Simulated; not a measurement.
# C8H18O: single-point calculation

C8H18O, computed with RKS r2SCAN/def2-mTZVPP.

Some settings of this run were made unusual or wrong on purpose. The geometry comes from this level: PBE0-D4/def2-TZVP. Figures and captions count atoms from 1; the log counts them from 0 in places.

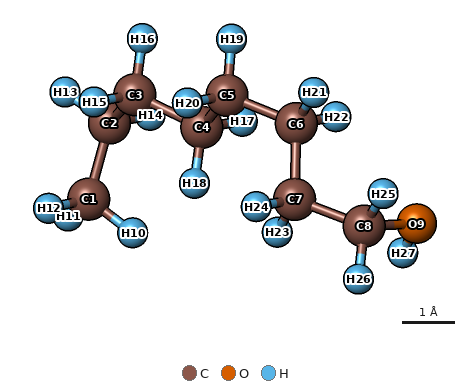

The input geometry (ball-and-stick view, seen at a tilt; atoms are numbered from 1 in the order of the input).

## What the run reported

| quantity | value |
| --- | --- |
| outcome | converged |
| total energy | −10708.4635 eV |
| SCF solution under orbital rotations | stable |
| largest force (length of the vector) | 236.642 eV/Å |
| dipole moment | 39.14 D |
| hardware | 5 CPU threads, shared host |
| wall time | 63 s (CPU time 1.8 min) |
| peak memory | 1.5 GiB |

## What went wrong

This input holds a deliberate fault: grid. The program still converged, but the numbers can't be taken as results for the intended system.

## The input
```yaml
crystal:
  periodic: [false, false, false]
  atoms:
    - {symbol: C, position_ang: [-2.192694, -2.617544, -0.987499]}
    - {symbol: C, position_ang: [-2.451335, -1.307045, -1.713584]}
    - {symbol: C, position_ang: [-2.122963, -0.066351, -0.893074]}
    - {symbol: C, position_ang: [-0.649285, 0.092012, -0.553358]}
    - {symbol: C, position_ang: [-0.355232, 1.374473, 0.209738]}
    - {symbol: C, position_ang: [1.120683, 1.613667, 0.496828]}
    - {symbol: C, position_ang: [1.742256, 0.613559, 1.458576]}
    - {symbol: C, position_ang: [3.211679, 0.875339, 1.729020]}
    - {symbol: O, position_ang: [4.017628, 0.782548, 0.570786]}
    - {symbol: H, position_ang: [-1.134665, -2.749428, -0.749613]}
    - {symbol: H, position_ang: [-2.499473, -3.473101, -1.593604]}
    - {symbol: H, position_ang: [-2.750348, -2.660434, -0.047056]}
    - {symbol: H, position_ang: [-3.504574, -1.265105, -2.010216]}
    - {symbol: H, position_ang: [-1.873931, -1.284361, -2.645501]}
    - {symbol: H, position_ang: [-2.707314, -0.082990, 0.035991]}
    - {symbol: H, position_ang: [-2.454634, 0.822653, -1.442015]}
    - {symbol: H, position_ang: [-0.061860, 0.082612, -1.481087]}
    - {symbol: H, position_ang: [-0.312496, -0.770897, 0.029409]}
    - {symbol: H, position_ang: [-0.745105, 2.221341, -0.366657]}
    - {symbol: H, position_ang: [-0.915856, 1.369510, 1.153456]}
    - {symbol: H, position_ang: [1.246387, 2.619080, 0.915250]}
    - {symbol: H, position_ang: [1.684345, 1.605777, -0.441888]}
    - {symbol: H, position_ang: [1.633270, -0.408225, 1.073594]}
    - {symbol: H, position_ang: [1.204866, 0.634512, 2.415051]}
    - {symbol: H, position_ang: [3.348805, 1.895881, 2.098084]}
    - {symbol: H, position_ang: [3.575980, 0.194760, 2.511055]}
    - {symbol: H, position_ang: [3.945866, -0.112250, 0.228328]}
basis:
  gaussian: {orbitals: def2-mTZVPP, final_grid: {core_spheres: 1, valence_spheres: 1, degree: 1}}
hamiltonian: {xc: {name: r2SCAN}}
output: {forces: true}
```

Command:
```bash
dft run in.yaml --threads 5 --pin off --events-out ev --progress --plain --max-ram 66560MiB --backend cpu
```

## Output
```
Functional definition: r2SCAN
  name "r2SCAN"
  cite "Furness, Kaplan, Ning, Perdew & Sun, J. Phys. Chem. Lett. 11, 8208 (2020) doi:10.1021/acs.jpclett.0c02405"
  cite "Furness, Kaplan, Ning, Perdew & Sun, J. Phys. Chem. Lett. 11, 9248 (2020) doi:10.1021/acs.jpclett.0c03077"
  parent r2scan
  parameter k0 = 0.174
  parameter k1 = 0.065
  parameter a1 = 4.9479
  exchange = r2scan_x(k0 = k0, k1 = k1, a1 = a1)
  correlation = r2scan_c
2667 factors; their error is unknown
mean field evaluation 1: about -10609.2594 eV, gradient 1.0e2 eV
mean field evaluation 2: about -10584.1829 eV, gradient 1.5e2 eV
mean field evaluation 4: about -10634.1146 eV, gradient 9.3e0 eV
mean field evaluation 8: about -10533.6772 eV, gradient 3.3e2 eV
mean field evaluation 16: about -10686.5115 eV, gradient 3.3e1 eV
mean field evaluation 32: about -10702.7418 eV, gradient 3.9e1 eV
a density is far from that of the atoms, so the factors are made again for it
3143 factors; integrals over basis functions are off by at most 1.3e-3 eV
mean field evaluation 64: about -10700.3999 eV, gradient 4.1e1 eV
mean field -10708.46341371 eV, -393.5287719966 hartree, gradient 2.3e-5 eV, S^2 0.000000; 0 other end points of the search recorded, 0 dependent functions left out
the calculation of the forces begins
reference -10708.46350514 eV, -393.5287753568 hartree; 37, 37 occupied and 229, 229 virtual orbitals, 3143 factors
Total energy: -10708.46350514 eV, -393.5287753568 hartree
Atom 0 at    -2.192694    -2.617544    -0.987499 Å, force   -19.818833    23.566240    20.796890 eV/Å
Atom 1 at    -2.451335    -1.307045    -1.713584 Å, force   -10.157075   -27.279389    39.157257 eV/Å
Atom 2 at    -2.122963    -0.066351    -0.893074 Å, force   178.146687   -73.420795   -75.773063 eV/Å
Atom 3 at    -0.649285     0.092012    -0.553358 Å, force  -181.387953   121.847571    90.835965 eV/Å
Atom 4 at    -0.355232     1.374473     0.209738 Å, force   171.235712   -73.832668  -125.410636 eV/Å
Atom 5 at     1.120683     1.613667     0.496828 Å, force   -13.551738    -0.519643   -13.813906 eV/Å
Atom 6 at     1.742256     0.613559     1.458576 Å, force    23.749967     9.607303   -16.935756 eV/Å
Atom 7 at     3.211679     0.875339     1.729020 Å, force   -47.843770   -59.308737    45.552994 eV/Å
Atom 8 at     4.017628     0.782548     0.570786 Å, force  -182.905146     9.501663    63.283218 eV/Å
Atom 9 at    -1.134665    -2.749428    -0.749613 Å, force   -13.545250     5.809317    11.487168 eV/Å
Atom 10 at    -2.499473    -3.473101    -1.593604 Å, force    -6.674915     5.348745    14.132825 eV/Å
Atom 11 at    -2.750348    -2.660434    -0.047056 Å, force     2.633547     8.247413     1.158972 eV/Å
Atom 12 at    -3.504574    -1.265105    -2.010216 Å, force    10.145497    -2.472963    -1.565484 eV/Å
Atom 13 at    -1.873931    -1.284361    -2.645501 Å, force    -6.431328    -5.004183     0.658354 eV/Å
Atom 14 at    -2.707314    -0.082990     0.035991 Å, force    13.190488     1.101603    14.941945 eV/Å
Atom 15 at    -2.454634     0.822653    -1.442015 Å, force   -87.363300    78.149784    65.434640 eV/Å
Atom 16 at    -0.061860     0.082612    -1.481087 Å, force    -4.101005     1.567391   -30.773938 eV/Å
Atom 17 at    -0.312496    -0.770897     0.029409 Å, force   135.409539  -102.714242  -125.831801 eV/Å
Atom 18 at    -0.745105     2.221341    -0.366657 Å, force   -96.500571    83.477186    68.859038 eV/Å
Atom 19 at    -0.915856     1.369510     1.153456 Å, force     2.907116    -7.316527    -4.738707 eV/Å
Atom 20 at     1.246387     2.619080     0.915250 Å, force     1.125988    -2.060233   -15.064540 eV/Å
Atom 21 at     1.684345     1.605777    -0.441888 Å, force    11.294506   -12.640502   -20.677011 eV/Å
Atom 22 at     1.633270    -0.408225     1.073594 Å, force    14.066184     8.073457     4.257304 eV/Å
Atom 23 at     1.204866     0.634512     2.415051 Å, force    -2.333636     4.653535    -7.544642 eV/Å
Atom 24 at     3.348805     1.895881     2.098084 Å, force     1.312866    21.403611   -42.346429 eV/Å
Atom 25 at     3.575980     0.194760     2.511055 Å, force    -6.724149     2.021694     3.660083 eV/Å
Atom 26 at     3.945866    -0.112250     0.228328 Å, force   114.120571   -17.806632    36.259262 eV/Å
Dipole moment:    -5.993807    -3.787509     4.016106 e Å
```

Hardware used: 5 threads of AMD EPYC 7R13. The machine was shared, and the program was a development build.
